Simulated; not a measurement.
Molecular dynamics of SiSbH₄OF (part 1 of 2)

SiSbH₄OF, SMILES [OH][Sb]([F])[SiH3], computed with UKS revPBE/def2-SVP.

The geometry comes from this level: PBE0-D4/def2-TZVP.

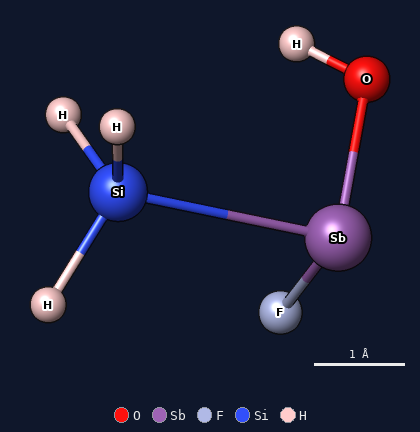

The structure as given in the input (ball-and-stick view, seen at a tilt). Sticks mark near contacts. Bond lengths as drawn: F–Sb 1.93 Å, H–O 0.96 Å, H–Si 1.49 Å, O–Sb 1.95 Å and Sb–Si 2.61 Å.

### Input file
```yaml
crystal:
  periodic: [false, false, false]
  atoms:
    - {symbol: O, position_ang: [1.743221, 1.042395, -0.972053]}
    - {symbol: Sb, position_ang: [1.489836, 0.100892, 0.716728]}
    - {symbol: F, position_ang: [1.667918, -1.686773, 0.018175]}
    - {symbol: Si, position_ang: [-1.110420, -0.056847, 0.501776]}
    - {symbol: H, position_ang: [1.109099, 0.790342, -1.650118]}
    - {symbol: H, position_ang: [-1.741830, 1.218206, 0.938440]}
    - {symbol: H, position_ang: [-1.425342, -0.290803, -0.934427]}
    - {symbol: H, position_ang: [-1.640283, -1.174413, 1.325679]}
basis:
  gaussian: {orbitals: def2-SVP}
magnetization: {spin_polarized: true, initial_magnetization: 0}
hamiltonian: {xc: {name: revPBE}}
md: {timestep: 0.5 fs, n_steps: 20, ensemble: nve, temperature: 700, initial_velocities: maxwell_boltzmann, seed: 113}
```

Run as:
```bash
dft run in.yaml --threads 4 --pin off --events-out ev --progress --plain --max-ram 10444MiB
```

### What the program printed
```
Functional definition: revPBE
  name "revPBE"
  cite "Zhang & Yang, Phys. Rev. Lett. 80, 890 (1998) doi:10.1103/PhysRevLett.80.890"
  cite "Perdew, Burke & Ernzerhof, Phys. Rev. Lett. 77, 3865 (1996) doi:10.1103/PhysRevLett.77.3865"
  parameter kappa = 1.245
  parameter beta = 0.06672455060314922
  exchange = pbe_x(kappa = kappa, mu = beta*pi^2/3)
  correlation = pbe_c(beta = beta)
1035 factors; their error is unknown
mean field evaluation 1: about -19228.4853 eV, gradient 4.7e1 eV
mean field evaluation 2: about -19139.5826 eV, gradient 1.3e2 eV
mean field evaluation 4: about -19235.5470 eV, gradient 1.8e1 eV
mean field evaluation 8: about -19236.6409 eV, gradient 8.7e-2 eV
mean field evaluation 16: about -19236.5907 eV, gradient 4.8e-5 eV
mean field -19236.59068094 eV, -706.9316684952 hartree, gradient 4.8e-5 eV, S^2 0.000000; 0 other end points of the search recorded, 0 dependent functions left out
the calculation of the forces begins
reference -19236.59072260 eV, -706.9316700261 hartree; 29, 29 occupied and 63, 63 virtual orbitals, 1035 factors
md step     0: t =     0.00 fs  T =   700.0 K  F+E_penalty+E_count = -19236.59068094 eV  E_kin = 0.542892 eV  conserved = -19236.04778895 eV  (29 SCF iters)
these checks for a lower state are left out or cut short: starts, cluster_reference, orbital_swaps, neighbouring_geometries, increment
1035 factors; their error is unknown
mean field -19236.59686428 eV, -706.9318957288 hartree, gradient 2.0e-5 eV, S^2 0.000000; 0 other end points of the search recorded, 0 dependent functions left out
[... from here on the field's lines of each further geometry are left out, up to the last ...]
md step     1: t =     0.50 fs  T =   707.7 K  F+E_penalty+E_count = -19236.59686428 eV  E_kin = 0.548851 eV  conserved = -19236.04801330 eV  (31 SCF iters)
md step     2: t =     1.00 fs  T =   704.0 K  F+E_penalty+E_count = -19236.59403572 eV  E_kin = 0.545985 eV  conserved = -19236.04805104 eV  (31 SCF iters)
md step     3: t =     1.50 fs  T =   688.2 K  F+E_penalty+E_count = -19236.58168102 eV  E_kin = 0.533764 eV  conserved = -19236.04791653 eV  (31 SCF iters)
md step     4: t =     2.00 fs  T =   663.1 K  F+E_penalty+E_count = -19236.56196899 eV  E_kin = 0.514280 eV  conserved = -19236.04768858 eV  (30 SCF iters)
md step     5: t =     2.50 fs  T =   633.2 K  F+E_penalty+E_count = -19236.53857227 eV  E_kin = 0.491118 eV  conserved = -19236.04745379 eV  (31 SCF iters)
md step     6: t =     3.00 fs  T =   603.4 K  F+E_penalty+E_count = -19236.51528929 eV  E_kin = 0.468009 eV  conserved = -19236.04728010 eV  (32 SCF iters)
md step     7: t =     3.50 fs  T =   577.3 K  F+E_penalty+E_count = -19236.49495053 eV  E_kin = 0.447745 eV  conserved = -19236.04720530 eV  (32 SCF iters)
md step     8: t =     4.00 fs  T =   556.4 K  F+E_penalty+E_count = -19236.47879098 eV  E_kin = 0.431554 eV  conserved = -19236.04723711 eV  (33 SCF iters)
md step     9: t =     4.50 fs  T =   540.2 K  F+E_penalty+E_count = -19236.46630705 eV  E_kin = 0.418951 eV  conserved = -19236.04735616 eV  (32 SCF iters)
md step    10: t =     5.00 fs  T =   526.2 K  F+E_penalty+E_count = -19236.45559299 eV  E_kin = 0.408082 eV  conserved = -19236.04751148 eV  (32 SCF iters)
md step    11: t =     5.50 fs  T =   511.3 K  F+E_penalty+E_count = -19236.44417345 eV  E_kin = 0.396547 eV  conserved = -19236.04762658 eV  (32 SCF iters)
md step    12: t =     6.00 fs  T =   493.3 K  F+E_penalty+E_count = -19236.43021923 eV  E_kin = 0.382597 eV  conserved = -19236.04762220 eV  (32 SCF iters)
md step    13: t =     6.50 fs  T =   472.3 K  F+E_penalty+E_count = -19236.41375365 eV  E_kin = 0.366288 eV  conserved = -19236.04746530 eV  (32 SCF iters)
md step    14: t =     7.00 fs  T =   451.2 K  F+E_penalty+E_count = -19236.39711446 eV  E_kin = 0.349898 eV  conserved = -19236.04721596 eV  (32 SCF iters)
md step    15: t =     7.50 fs  T =   434.5 K  F+E_penalty+E_count = -19236.38399898 eV  E_kin = 0.336976 eV  conserved = -19236.04702270 eV  (32 SCF iters)
md step    16: t =     8.00 fs  T =   425.8 K  F+E_penalty+E_count = -19236.37724550 eV  E_kin = 0.330217 eV  conserved = -19236.04702807 eV  (32 SCF iters)
md step    17: t =     8.50 fs  T =   424.8 K  F+E_penalty+E_count = -19236.37674009 eV  E_kin = 0.329487 eV  conserved = -19236.04725316 eV  (32 SCF iters)
md step    18: t =     9.00 fs  T =   427.5 K  F+E_penalty+E_count = -19236.37911639 eV  E_kin = 0.331544 eV  conserved = -19236.04757284 eV  (31 SCF iters)
md step    19: t =     9.50 fs  T =   427.8 K  F+E_penalty+E_count = -19236.37958772 eV  E_kin = 0.331774 eV  conserved = -19236.04781404 eV  (32 SCF iters)
the calculation of the forces begins
reference -19236.37457218 eV, -706.9237266448 hartree; 29, 29 occupied and 63, 63 virtual orbitals, 1035 factors
1035 factors; their error is unknown
mean field evaluation 192: about -19236.3745 eV, gradient 8.5e-4 eV
mean field -19236.37453129 eV, -706.9237251418 hartree, gradient 8.5e-6 eV, S^2 0.000000; 1 other end points of the search recorded, 0 dependent functions left out
the calculation of the forces begins
reference -19236.37457218 eV, -706.9237266448 hartree; 29, 29 occupied and 63, 63 virtual orbitals, 1035 factors
md step    20: t =    10.00 fs  T =   421.2 K  F+E_penalty+E_count = -19236.37453129 eV  E_kin = 0.326662 eV  conserved = -19236.04786917 eV  (31 SCF iters)
```

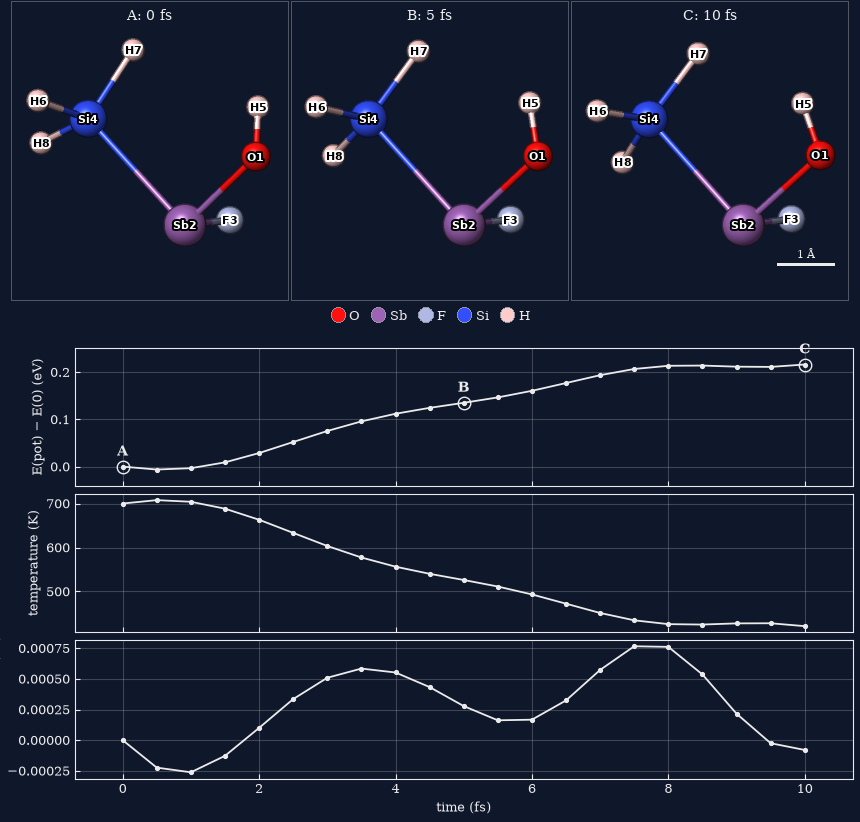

Frames of the molecular dynamics (ball-and-stick, seen at a tilt) above the curves, on which the letters mark them. The trajectory kept here has 21 frames over 10 fs. The temperature starts at 700 K, ranges from 421 to 708 K and averages 456 K over the second half. The potential energy ends 0.216 eV above its first value. The conserved quantity stays within 0.001 eV. After an unweighted best fit of the last frame on the first, the root-mean-square displacement is 0.19 Å, and H8 has moved furthest (0.33 Å).

```
Total energy: -19236.37457218 eV, -706.9237266448 hartree
Atom 0 at     1.785060     1.011340    -1.051221 Å, force    -0.179701     0.313512     0.008034 eV/Å
Atom 1 at     1.474056     0.104416     0.731273 Å, force     0.804741     0.500515     0.017016 eV/Å
Atom 2 at     1.672000    -1.698038    -0.018172 Å, force    -0.055001    -0.573869    -0.035272 eV/Å
Atom 3 at    -1.087227    -0.046334     0.499178 Å, force     0.740225    -1.061767     0.169133 eV/Å
Atom 4 at     0.914879     1.021755    -1.502080 Å, force     0.227201    -0.026003    -0.113938 eV/Å
Atom 5 at    -1.614732     1.212329     1.078908 Å, force    -0.589188     0.088573     0.076155 eV/Å
Atom 6 at    -1.325569    -0.352811    -0.951401 Å, force    -0.344300     0.190157     0.014948 eV/Å
Atom 7 at    -1.154060    -1.351351     1.311194 Å, force    -0.603976     0.568882    -0.136076 eV/Å
Dipole moment:    -0.504703     0.338917     0.324549 e Å
```

### Trajectory as extended XYZ (Å, eV, eV/Å), 21 frames, from step=0 to step=20
```
8
Properties=species:S:1:pos:R:3:forces:R:3 step=0 time_fs=0.0 energy=-19236.59068 temperature=700.0
O     1.7432    1.0424   -0.9721    0.7394   0.9873  -0.7109
Sb    1.4898    0.1009    0.7167    0.0187   0.5556   1.7011
F     1.6679   -1.6868    0.0182    0.1170  -1.3029  -0.4452
Si   -1.1104   -0.0568    0.5018    0.1187   0.0073   0.0465
H     1.1091    0.7903   -1.6501   -0.5250  -0.2075  -0.5328
H    -1.7418    1.2182    0.9384   -0.1867   0.2964   0.0874
H    -1.4253   -0.2908   -0.9344   -0.1126  -0.0696  -0.3227
H    -1.6403   -1.1744    1.3257   -0.1694  -0.2667   0.1766
8
Properties=species:S:1:pos:R:3:forces:R:3 step=1 time_fs=0.5 energy=-19236.59686 temperature=707.7
O     1.7456    1.0400   -0.9742    0.4175   0.8577  -1.0349
Sb    1.4890    0.1009    0.7172    0.0399   0.5784   1.6588
F     1.6680   -1.6859    0.0168    0.1115  -1.3108  -0.4404
Si   -1.1094   -0.0564    0.5016    0.1197   0.1442   0.0285
H     1.0902    0.8002   -1.6501   -0.1974  -0.0817  -0.1826
H    -1.7335    1.2302    0.9502   -0.1465   0.1082   0.0246
H    -1.4162   -0.2967   -0.9394   -0.1245  -0.0387  -0.2441
H    -1.6078   -1.1871    1.3249   -0.2202  -0.2572   0.1901
8
Properties=species:S:1:pos:R:3:forces:R:3 step=2 time_fs=1.0 energy=-19236.59404 temperature=704.0
O     1.7481    1.0378   -0.9765    0.0658   0.7353  -1.3600
Sb    1.4882    0.1010    0.7178    0.0623   0.5982   1.6104
F     1.6682   -1.6852    0.0153    0.1055  -1.3131  -0.4335
Si   -1.1083   -0.0560    0.5014    0.1096   0.2576   0.0174
H     1.0708    0.8098   -1.6506    0.1597   0.0345   0.1723
H    -1.7255    1.2425    0.9620   -0.1077  -0.0793  -0.0396
H    -1.4074   -0.3027   -0.9449   -0.1343  -0.0062  -0.1553
H    -1.5758   -1.2004    1.3246   -0.2608  -0.2271   0.1883
8
Properties=species:S:1:pos:R:3:forces:R:3 step=3 time_fs=1.5 energy=-19236.58168 temperature=688.2
O     1.7505    1.0356   -0.9791   -0.2702   0.6338  -1.6393
Sb    1.4873    0.1011    0.7183    0.0865   0.6157   1.5555
F     1.6683   -1.6847    0.0138    0.0990  -1.3097  -0.4246
Si   -1.1072   -0.0556    0.5012    0.0933   0.3410   0.0137
H     1.0518    0.8195   -1.6506    0.4998   0.1267   0.4859
H    -1.7178    1.2545    0.9738   -0.0732  -0.2581  -0.1023
H    -1.3989   -0.3086   -0.9508   -0.1428   0.0272  -0.0605
H    -1.5445   -1.2142    1.3248   -0.2925  -0.1765   0.1716
8
Properties=species:S:1:pos:R:3:forces:R:3 step=4 time_fs=2.0 energy=-19236.56197 temperature=663.1
O     1.7529    1.0336   -0.9818   -0.5568   0.5588  -1.8437
Sb    1.4865    0.1012    0.7189    0.1130   0.6309   1.4941
F     1.6685   -1.6843    0.0123    0.0922  -1.3004  -0.4137
Si   -1.1061   -0.0551    0.5010    0.0753   0.3912   0.0175
H     1.0340    0.8295   -1.6495    0.7888   0.1888   0.7294
H    -1.7102    1.2660    0.9853   -0.0450  -0.4224  -0.1612
H    -1.3908   -0.3146   -0.9569   -0.1505   0.0604   0.0359
H    -1.5138   -1.2284    1.3253   -0.3171  -0.1073   0.1416
8
Properties=species:S:1:pos:R:3:forces:R:3 step=5 time_fs=2.5 energy=-19236.53857 temperature=633.2
O     1.7553    1.0316   -0.9849   -0.7727   0.5102  -1.9591
Sb    1.4857    0.1013    0.7195    0.1422   0.6441   1.4262
F     1.6687   -1.6841    0.0107    0.0850  -1.2854  -0.4009
Si   -1.1050   -0.0546    0.5008    0.0594   0.4080   0.0280
H     1.0181    0.8400   -1.6466    1.0049   0.2205   0.8893
H    -1.7027    1.2764    0.9964   -0.0242  -0.5676  -0.2144
H    -1.3830   -0.3203   -0.9628   -0.1581   0.0929   0.1301
H    -1.4839   -1.2429    1.3262   -0.3365  -0.0227   0.1008
```

The run behind this (8 atoms in its input) took 37 s on 4 threads of Intel Xeon Platinum 8375C. The host was shared, so the time is rough. The program was a development build.
